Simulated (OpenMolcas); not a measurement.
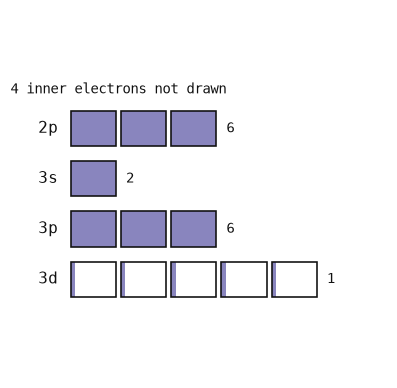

*The outer shells of the leading configuration of the lowest level: a box for each of the 2l + 1 orbitals, shaded by the share of the shell that is filled, with the electron count at the right.*

V⁴⁺: multiconfigurational calculation

- system: V⁴⁺, among 6 point charges of −2.2 e at 1.8 Å, octahedron (Oh), whose field is part of the energies.
- method: state-averaged CASSCF, active space 1 electron in the shell 3d, basis ANO-RCC-VTZP, DKH2 scalar Hamiltonian, spin-orbit coupling by RASSI with atomic mean-field integrals (OpenMolcas)

**The input**
```
&GATEWAY
Coord
1

V 0.0 0.0 0.0
Basis=ANO-RCC-VTZP
Group=XYZ
NoMove
AngMom=0.0 0.0 0.0
AMFI
XField
3 Angstrom 0
1.800000 0.000000 0.000000 -2.200000
0.000000 1.800000 0.000000 -2.200000
0.000000 0.000000 1.800000 -2.200000
&SEWARD
&RASSCF
FileOrb=start.orb
Symmetry=1
Spin=2
nActEl=1 0 0
Inactive=3 6
Ras2=5 0
CIRoot=5 5 1
SDav=5
CIMx=300
Iter=120 100
PrWF=0.3
OrbListing=Nothing
MaxOrb=0
>>> COPY $Project.JobIph JOB001
&RASSI
NrOfJobIphs=1 5
1 2 3 4 5
IphNames
JOB001
EJob
SpinOrbit
DIPRint=1.0
SOCoupling=1000.0
Subsets=2
Property=9
'ANGMOM' 1 'ANGMOM' 2 'ANGMOM' 3 'MLTPL  1' 1 'MLTPL  1' 2 'MLTPL  1' 3
'AMFI' 1 'AMFI' 2 'AMFI' 3
SOProperty=3
'ANGMOM' 1 'ANGMOM' 2 'ANGMOM' 3
```

The file start.orb holds starting orbitals from an earlier step. A driver script formed the levels outside the program, from RASSI's spin-orbit matrix and the active-space energies, averaged over the components of each term or state.

Run as:
```bash
OMP_NUM_THREADS=1 MOLCAS_MEM=1689 MOLCAS_PROJECT=a pymolcas a.inp > a.log  # once for each step of the input, in one work folder
```

**Log (extracts)**
```
--- SEWARD ---
Basis set label: V.ANO-RCC...6S5P3D2F1G.

      Electronic valence basis set:
      ------------------
      Associated Effective Charge  23.000000 au
      Associated Actual Charge     23.000000 au
      Nuclear Model: Point charge

      Shell  nPrim  nBasis  Cartesian Spherical Contaminant
         s      21       6        X
         p      15       5        X
         d      10       3                 X
         f       6       2                 X
         g       4       1                 X
                  Relativistic Douglas-Kroll-Hess integrals:
                    - DKH order of Hamiltonian: 2
                    - DKH order of Properties : 0
                  Atomic mean-field integrals
--- RASSCF ---
Wave function specifications:
      -----------------------------

      Number of closed shell electrons          18
      Number of electrons in active shells       1
      Max number of holes in RAS1 space          0
      Max nr of electrons in RAS3 space          0
      Number of inactive orbitals                9
      Number of active orbitals                  5
      Number of secondary orbitals              45
      Spin quantum number                      0.5
      State symmetry                             1
Orbital specifications:
      -----------------------

      Symmetry species                           1   2
                                                ag  au
      Frozen orbitals                            0   0
      Inactive orbitals                          3   6
      Active orbitals                            5   0
      RAS1 orbitals                              0   0
      RAS2 orbitals                              5   0
      RAS3 orbitals                              0   0
      Secondary orbitals                        22  23
      Deleted orbitals                           0   0
      Number of basis functions                 30  29
      Number of CSFs                             5
      Number of root(s) required                 5
      Iter CI   SX   CI       RASSCF       Energy    max ROT     max BLB   max BLB  Level Ln srch  Step   QN
          iter iter root      energy       change     param      element    value   shift minimum  type update
 Nr of preliminary CI iterations:   1
        1   1    9    0  -959.95201284    0.00E+00   2.14E-01*   6  12 2 -5.31E-01*  0.90   0.00    SX    NO
        2   1    9    0  -960.20460128   -2.53E-01*  7.80E-02    5  14 2 -6.53E-02*  1.03   0.00    SX    NO
        3   1    9    0  -960.21931686   -1.47E-02*  3.13E-02    6  15 2 -2.53E-02*  1.05   0.00    SX    NO
        4   1    8    0  -960.22184826   -2.53E-03*  1.57E-02    6  15 2 -8.82E-03*  1.05   0.00    SX    NO
        5   1    8    0  -960.22234488   -4.97E-04*  1.23E-02    6  15 2 -3.06E-03*  1.06   1.83    LS   YES
        6   1    7    0  -960.22247245   -1.28E-04*  2.34E-03    6  15 2  1.48E-03*  1.06   1.06    QN   YES
        7   1    7    0  -960.22247975   -7.29E-06* -1.50E-03    6  15 2  6.23E-04*  1.06   1.64    LS   YES
        8   1    7    0  -960.22248107   -1.32E-06* -5.41E-04    3  12 2 -1.48E-04*  1.06   1.01    QN   YES
        9   1    5    0  -960.22248128   -2.16E-07* -8.55E-05    3   9 1  5.17E-05   1.06   1.12    QN   YES
       10   1    5    0  -960.22248129   -6.87E-09   1.56E-05    4   7 2  1.67E-05   1.06   1.23    QN   YES
      Convergence after 10 iterations
       11   1    5    0  -960.22248129   -5.18E-10   1.56E-05    5   8 2  2.57E-06   1.06   1.23    QN   YES
      Natural orbitals and occupation numbers for root  1
      sym 1:   1.000000   0.000000   0.000000  -0.000000   0.000000
      Natural orbitals and occupation numbers for root  2
      sym 1:   0.000000   1.000000   0.000000  -0.000000   0.000000
      Natural orbitals and occupation numbers for root  3
      sym 1:   0.000000   0.000000   0.000000   1.000000   0.000000
::    RASSCF root number  1 Total energy:   -960.23550314
::    RASSCF root number  2 Total energy:   -960.23550314
::    RASSCF root number  3 Total energy:   -960.23550314
::    RASSCF root number  4 Total energy:   -960.20294852
::    RASSCF root number  5 Total energy:   -960.20294852
--- RASSI ---
SPIN-FREE ENERGIES:
  (Shifted by EMIN (a.u.) =       -960.2355031386)

 SF State       Relative EMIN(au)   Rel lowest level(eV)    D:o, cm**(-1)      L_eff

     1             0.0000000000        0.0000000000              0.0000         2.0
     2             0.0000000000        0.0000000000              0.0000         2.0
     3             0.0000000000        0.0000000000              0.0000         2.0
     4             0.0325546162        0.8858562363           7144.9124         2.0
     5             0.0325546162        0.8858562363           7144.9124         2.0
     Dipole printing threshold changed to   1.00000000E+00
Eigenvalues of complex Hamiltonian:
   -----------------------------------
  (Shifted by EMIN (a.u.) =       -960.2355031386)

 SO State       Relative EMIN(au)   Rel lowest level(eV)    D:o, cm**(-1)     J-value

     1            -0.0005944752        0.0000000000              0.0000         1.7
     2            -0.0005944752        0.0000000000              0.0000         1.6
     3            -0.0005944752        0.0000000000              0.0000         1.4
     4            -0.0005944752        0.0000000000              0.0000         1.3
     5             0.0010782740        0.0455178253            367.1260         2.0
     6             0.0010782740        0.0455178253            367.1260         2.0
     7             0.0326099545        0.9035385619           7287.5300         2.1
     8             0.0326099545        0.9035385619           7287.5300         2.1
     9             0.0326099545        0.9035385619           7287.5300         1.2
    10             0.0326099545        0.9035385619           7287.5300         1.2
Weights of the five most important spin-orbit-free states for each spin-orbit state.

 SO State  Total energy (au)           Spin-free states, spin, and weights
 -------------------------------------------------------------------------------------------------------
    1        -0.000594       3 0.5  0.6656    2 0.5  0.1665    1 0.5  0.1662    5 0.5  0.0013    4 0.5  0.0004
    2        -0.000594       2 0.5  0.5240    1 0.5  0.2542    3 0.5  0.2202    5 0.5  0.0010    4 0.5  0.0006
    3        -0.000594       3 0.5  0.4454    1 0.5  0.4109    2 0.5  0.1421    4 0.5  0.0010    5 0.5  0.0006
    4        -0.000594       1 0.5  0.4998    2 0.5  0.4985    4 0.5  0.0013    5 0.5  0.0004    3 0.5  0.0000
    5         0.001078       1 0.5  0.3333    3 0.5  0.3333    2 0.5  0.3333    4 0.5  0.0000    5 0.5  0.0000
    6         0.001078       2 0.5  0.3333    1 0.5  0.3333    3 0.5  0.3333    4 0.5  0.0000    5 0.5  0.0000
    7         0.032610       5 0.5  0.9983    3 0.5  0.0008    2 0.5  0.0008    1 0.5  0.0000    4 0.5  0.0000
    8         0.032610       5 0.5  0.9983    3 0.5  0.0008    2 0.5  0.0008    1 0.5  0.0000    4 0.5  0.0000
    9         0.032610       4 0.5  0.9983    1 0.5  0.0011    2 0.5  0.0003    3 0.5  0.0003    5 0.5  0.0000
   10         0.032610       4 0.5  0.9983    1 0.5  0.0011    2 0.5  0.0003    3 0.5  0.0003    5 0.5  0.0000
 -------------------------------------------------------------------------------------------------------
```

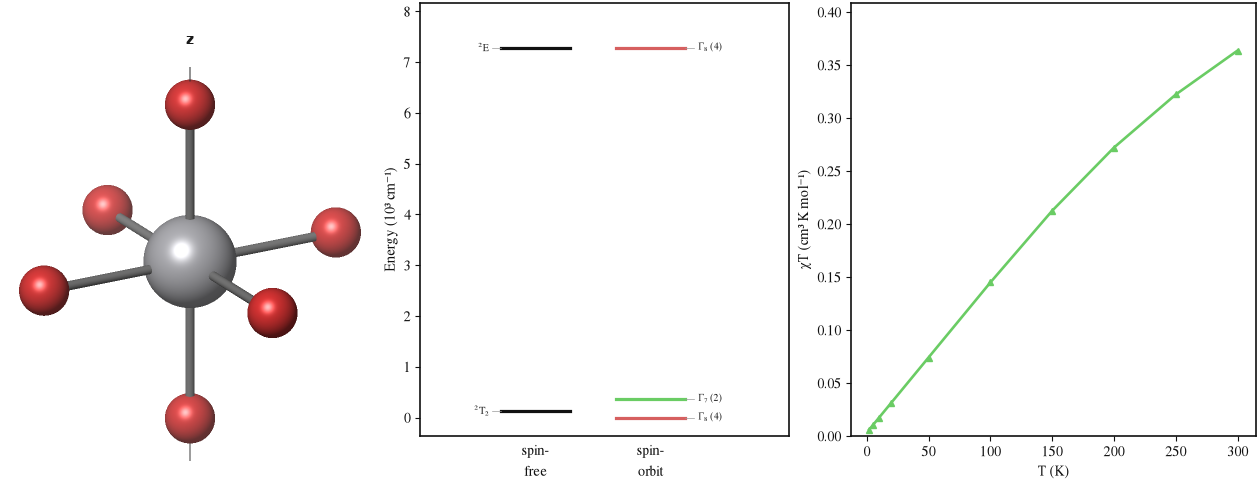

*V⁴⁺ (3d) among 6 point charges of −2.2 e at 1.8 Å, arranged as: octahedron (Oh), with its levels and susceptibility. Labels give the representation in O, Td, D4 or D3 as the site allows (double group for half-integer spin) where it could be assigned and, in brackets, the degeneracy; spin-free states, where drawn, share the zero of the spin-orbit levels. Powder susceptibility by Van Vleck's formula.*

The ground level is Γ₈, 4-fold degenerate, 100 % from states of spin multiplicity 2. The next level lies at 367 cm⁻¹ (Γ₇). The lowest spin-free state is ²T₂, from the free-ion D term; of the same spin there follows at 7,140 cm⁻¹ (²E) above it. A ligand-field fit to the spin-free states gives |10Dq| = 7,140 cm⁻¹. χT is 0.00605 cm³ K mol⁻¹ at 2 K and 0.364 at 300 K, an effective moment of 1.71 μB.

**Results in brief**

| quantity | value |
| --- | --- |
| outcome | converged |
| energy of the lowest spin-free term | −960.23550 hartree |
| energy of the lowest spin-orbit level | −960.23610 hartree |
| largest spread among components of a term | 0.0 cm⁻¹ |
| hardware | 1 thread of Arm Neoverse V2, 112 GiB of memory available, shared host |
| wall time | 1.5 s |

**Notes**

Caveats: point charges lack covalency, field too small at true ligand charges.
